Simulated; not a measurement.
## Single-point calculation of Sn

- system: Sn (P1, 4 atoms in the cell)
- method: DFT PBEsol, scalar-relativistic, plane waves, PAW, no spin polarisation

The structure derives from an entry of the Crystallography Open Database. It belongs to a series of runs on one base structure; here: all atoms moved at random, sigma 0.1 A a component. Figures and captions count atoms from 1; the log counts them from 0 in places.

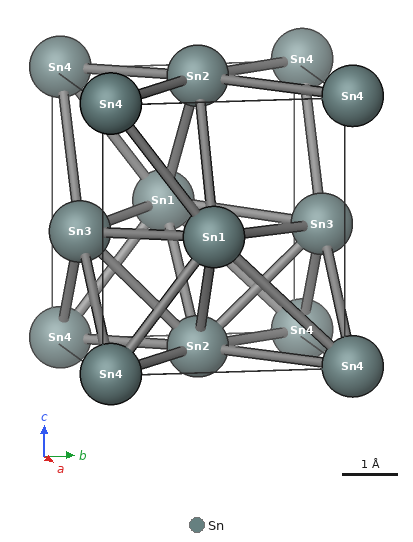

*The structure (ball-and-stick view of the cell of the calculation, seen slightly off an axis; atoms are numbered from 1 in the order of the input).*

### Results in brief

```csv
quantity,value
outcome,converged
space group (tolerance 0.01 Å),P1 (1)
electrons treated,56
free energy,−23798.8546 eV
Fermi energy,11.095 eV
gap on the k-point mesh,none (metallic)
pressure,1.51 GPa
largest force (length of the vector),0.636 eV/Å
hardware,"1 thread of Arm Neoverse V2, 128 GiB of memory available, shared host"
wall time,81 s
peak memory,0.82 GiB
```

### Input file
```yaml
crystal:
  lattice:
    - [3.2346532656, -3.2346532656, 0.0]
    - [-3.2346532656, -3.2346532656, 0.0]
    - [0.0, 0.0, -5.0677589066]
  atoms:
    - { symbol: Sn, position: [-0.0073539241, 0.4611179653, 0.4994783227] }
    - { symbol: Sn, position: [0.4874790793, 0.4997693573, 0.0257147228] }
    - { symbol: Sn, position: [0.5033510392, 0.0093278564, 0.4663377639] }
    - { symbol: Sn, position: [0.0165238056, 0.029784821, 0.0084691905] }
basis:
  ecutwfc: 420
kpoints:
  mp_grid: { grid: [8, 8, 8] }
hamiltonian:
  xc: pbesol
scf:
  occupations: { method: gaussian, width: 0.15 }
output:
  forces: true
  stress: true
  eigenvalues: true
```

Launch command:
```bash
dft run input.yaml --threads 1 --pin off --max-ram 2560MiB --backend cpu --events-out ev --progress --plain --runs-dir out
```

### Log
```
Engine: dft, aarch64-unknown-linux-gnu
Pseudopotentials: kind: paw
Pseudopotential: Sn, paw, valence charge 14, recommended cutoff 420 eV (normal), Sn.paw
Functional definition: PBEsol
  exchange = pbesol_x
  correlation = pbesol_c
Crystal: 4 atoms, lattice volume = 106.048 Å³
Basis set: ecut = 420 eV, 2105 PW (Γ), exchange–correlation on 64×64×72 points (8 copies of the dense FFT grid, shifted against one another)
Bands: 34, of which v1, the nominal top of the filled ones, is band 28 counted from 1 (27 counted from 0)
Symmetry: 1 space group operations
Space group: P1 (ITA 1), of the structure as read, at distance tolerance 4.7e-5 Å
k-points: 260 of 512 (time reversal used)
Non-local potential: Sn, projectors of the file, l = 0: 2, l = 1: 2, l = 2: 2, l = 3: 2
PAW form: soft (Blöchl's): semilocal exchange-correlation on the pseudo side does not see the compensation charge
PAW frozen core: Sn, regenerated for the run's functional, and the local potential with it (the file was generated under x = pbe(κ = 0.804, μ = 0.2195149727645171), c = pbe(β = 0.06672455060314922))
PAW one-centre angular grid: Sn, 590 points (default); XC on 64 Gauss nodes
Initial density: superposition of atomic densities (neutral atoms: chi_scale 0, normalization atom), corrected by the library's trained network
Initial wavefunctions: pseudopotential atomic-orbital guess
Functional: x = pbesol(κ = 0.804, μ = 0.12345679012345678), c = pbesol(β = 0.046)
SCF iter   1: F=—  HF=-23798.861364 eV  |F-HF|=—  |Δ(HF+E_count)|=         —  Δρ=2.67e-3  dr2=6.91e-3  ethr=1.77e-3  ⟨swp⟩=6.9  Hψ=37385  notcnv=0
preconditioner: auto → Kerker (q_TF=auto, 2.453 Å⁻¹)  [metal: Δε(μ)=0.014 eV  Ē_g=19.126 eV  σ=0.150 eV  W_gap=0.05  n_scr=26 (ndim 8)  ℏωp=27.0 eV  f_vac=0.000  D(μ)=2.23/eV (n_scr^D=18)]
SCF iter   2: F=—  HF=-23798.855616 eV  |F-HF|=—  |Δ(HF+E_count)|=   5.75e-3  Δρ=1.76e-3  dr2=2.81e-3  ethr=1.23e-5  ⟨swp⟩=2.9  Hψ=18616  notcnv=0
SCF iter   3: F=—  HF=-23798.855005 eV  |F-HF|=—  |Δ(HF+E_count)|=   6.11e-4  Δρ=9.03e-4  dr2=5.52e-4  ethr=5.01e-6  ⟨swp⟩=2.0  Hψ=15871  notcnv=0
SCF iter   4: F=—  HF=-23798.854690 eV  |F-HF|=—  |Δ(HF+E_count)|=   3.16e-4  Δρ=4.11e-4  dr2=1.65e-4  ethr=9.85e-7  ⟨swp⟩=2.0  Hψ=13764  notcnv=0
SCF iter   5: F=—  HF=-23798.854602 eV  |F-HF|=—  |Δ(HF+E_count)|=   8.81e-5  Δρ=1.06e-4  dr2=1.20e-5  ethr=2.94e-7  ⟨swp⟩=2.0  Hψ=15848  notcnv=0
SCF iter   6: F=—  HF=-23798.854597 eV  |F-HF|=—  |Δ(HF+E_count)|=   5.22e-6  Δρ=2.69e-5  dr2=5.46e-7  ethr=2.14e-8  ⟨swp⟩=3.0  Hψ=16382  notcnv=0
SCF iter   7: F=-23798.854596 eV  HF=-23798.854596 eV  |F-HF|=5.30e-8  |Δ(HF+E_count)|=   3.16e-7  Δρ=8.96e-6  dr2=4.71e-8  ethr=1.79e-10  ⟨swp⟩=9.0  Hψ=43664  notcnv=0
SCF 1 converged in 7 iterations: F = -23798.854596 eV  dr2 = 4.71e-8
  greatest PAW one-centre occupation: 0.992 electrons in one spin orbital (limit 2), on the Sn atom at site 0 (counted from 0), in its partial waves of l = 2
```

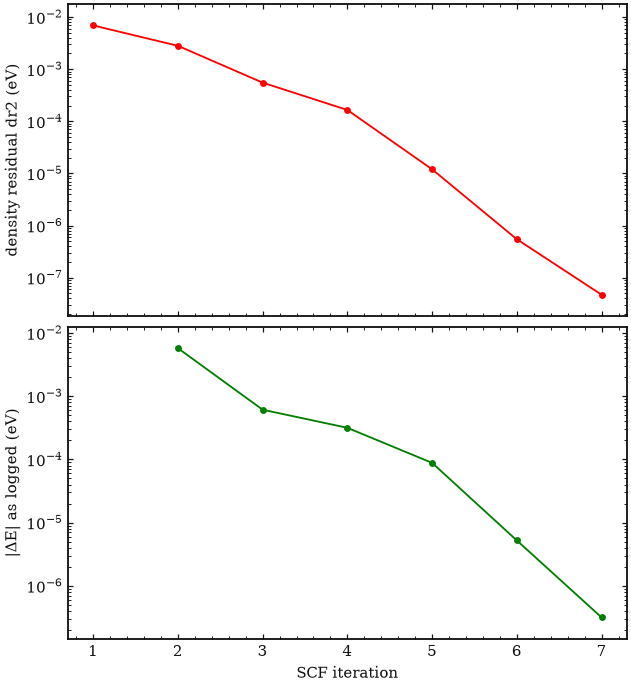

*Convergence of the self-consistent field: density residual dr2 and size of the energy change against the SCF iteration.*

The residual falls at every step.

```
SCF converged after 7 iterations
Free energy (F): -23798.854596 eV
Harris-Foulkes:  -23798.854596 eV  (|F-HF|=5.30e-8)
Internal energy: -23798.829459 eV  (E = F + TS)
E sigma→0 (E₀):  -23798.842028 eV
Entropy (-TS):   -0.025137 eV (-6.284 meV/atom)
Fermi energy:    11.095007 eV
--- Per-component energies (eV) ---
  E_band       = -310.278568
  E_kinetic    = 748.237692
  E_local      = -3301.899974  (includes V_loc(G=0)·N_el)
  E_nonlocal   = -123.427094
  E_hartree    = 2082.842116
  E_xc         = -1520.069901
  E_vxc        = -390.976679  (∫ρ·V_xc dr)
  E_paw        = -16253.705321  (= ΣΔE_a)
  E_vpaw       = -1407.913670  (= ΣTr[D̂ρ^β])
  E_aug_tail   = -0.000002  (compensation charges beyond the density's cutoff)
  E_ewald      = -5431.946334
  E_core_change = 1.139359  (= ΣΔE_core)
  E_smearing   = -0.025137  (= −TS)
  E_closure    = -0.000000  (closes the sum)
  Σ components = -23798.854596   (vs F -23798.854596, Δ=0.00e0)
--- Forces (eV/Å), atoms counted from 1 ---
  atom   1  Sn    -0.36566088    -0.31156544    -0.32375717
  atom   2  Sn    -0.21280895    -0.43654430     0.36419752
  atom   3  Sn     0.38873464     0.31879749    -0.38915912
  atom   4  Sn     0.18973510     0.42931234     0.34871884
  max |Σ_I F_I| component: 8.60e-8 eV/Å
--- Stress (GPa, compression-positive) ---
        1.776113       0.204706      -0.277847
        0.204706       2.958173       0.063514
       -0.277847       0.063514      -0.206663
  P = ⅓ Tr σ = 1.5092 GPa (15.092 kbar)
--- Band table (eV; the first three rows and the last of 260) ---
  k-point 0: bands = ["-10.5277", "-10.4884", "-10.4855", "-10.4484", "-10.4378", "-10.4322", "-10.4268", "-10.3741", "-10.3571", "-10.3454", "-10.2603", "-10.2259", "-10.2247", "-10.2234", "-10.2154", "-10.2069", "-10.2039", "-10.1924", "-10.1464", "-10.1417", "-0.3552", "5.1558", "6.3906", "6.7777", "7.1067", "7.6318", "7.8117", "12.4481", "12.5043", "13.0971", "13.2276", "13.9576", "14.1603", "15.9999"]
  k-point 1: bands = ["-10.5256", "-10.4819", "-10.4778", "-10.4502", "-10.4355", "-10.4280", "-10.4221", "-10.3689", "-10.3524", "-10.3476", "-10.2598", "-10.2359", "-10.2334", "-10.2274", "-10.2181", "-10.2095", "-10.2070", "-10.1961", "-10.1462", "-10.1415", "-0.2642", "4.3345", "6.6482", "6.8234", "7.6484", "7.8450", "8.0223", "11.9993", "12.0240", "12.7380", "12.7857", "14.1778", "14.2797", "16.5446"]
  k-point 2: bands = ["-10.5199", "-10.4658", "-10.4601", "-10.4500", "-10.4291", "-10.4174", "-10.4097", "-10.3556", "-10.3535", "-10.3391", "-10.2635", "-10.2599", "-10.2527", "-10.2367", "-10.2292", "-10.2214", "-10.2105", "-10.2055", "-10.1459", "-10.1412", "0.0046", "3.2002", "6.8074", "6.9149", "7.9969", "8.1480", "9.5486", "11.0992", "11.1474", "12.0166", "12.1108", "14.5348", "14.6069", "17.0594"]
  k-point 259: bands = ["-10.4325", "-10.4266", "-10.4167", "-10.4133", "-10.4054", "-10.3997", "-10.3940", "-10.3911", "-10.3618", "-10.3606", "-10.3451", "-10.3368", "-10.2315", "-10.2272", "-10.2187", "-10.2180", "-10.2049", "-10.1998", "-10.1909", "-10.1849", "3.8253", "3.9786", "4.2389", "4.2656", "6.3608", "6.3824", "6.6428", "6.7561", "15.8869", "15.9266", "15.9704", "16.0920", "17.8911", "17.9480"]
```

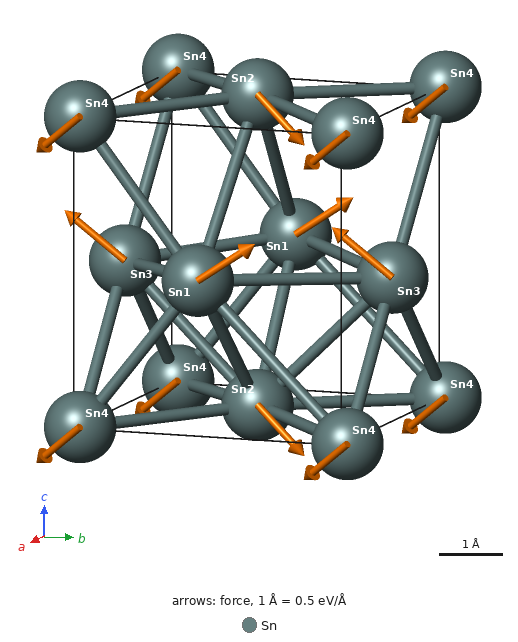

*Forces on the atoms as orange arrows (ball-and-stick view of the cell of the calculation, seen slightly off an axis; atoms are numbered from 1 in the order of the input).*

The largest act on Sn3 (0.64 eV/Å); Sn2 (0.61 eV/Å); Sn1, Sn4 (0.58 eV/Å). The geometry is not a stationary point of this energy.

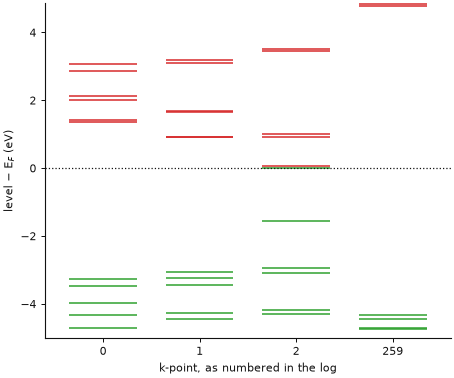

*Kohn–Sham levels near the Fermi level (dotted) at the few k-points that the log prints; levels within 0.02 eV of each other stand side by side.*

The system is metallic on the full mesh.
